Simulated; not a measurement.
# Vibrational modes of AlP

AlP in the hexagonal space group P6₃mc. The arrows show how the atoms move in three of the vibrations at the zone centre; half a period later all arrows turn round. Modes computed with LDA by linear response.

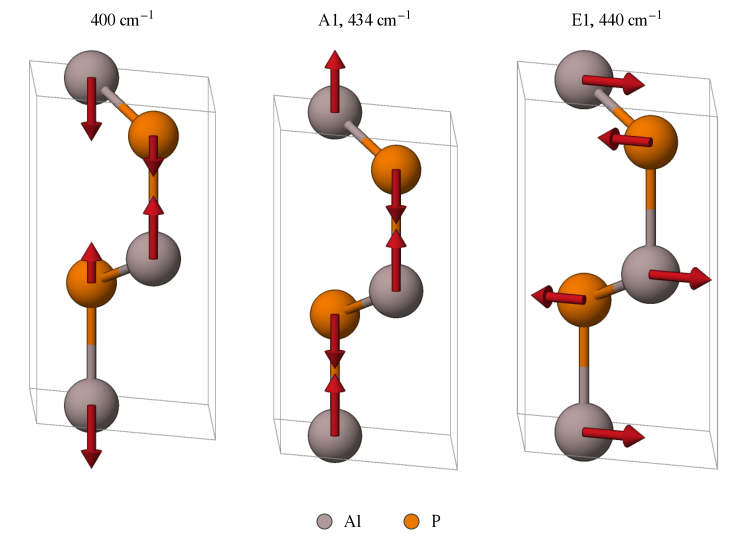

The mode at 400 cm⁻¹: Al has 68 % of the kinetic energy. It absorbs no infrared light. The A1 mode at 434 cm⁻¹: Al has 53 % of the kinetic energy. It absorbs infrared light. The E1 mode at 440 cm⁻¹ is twofold, so the motion can also point elsewhere; in it Al has 53 % of the kinetic energy. For polar vibrations these are the transverse frequencies; the longitudinal partner, which the crystal's own electric field lifts, lies higher.

This is not the usual form of AlP, which has the space group F4̄3m.

Measured cost: 39 s on 4 threads of Arm Neoverse V1, shared host (DFPT phonons, LDA, AlP, 4 atoms, k-mesh 9×9×4, cutoff 653.1 eV).
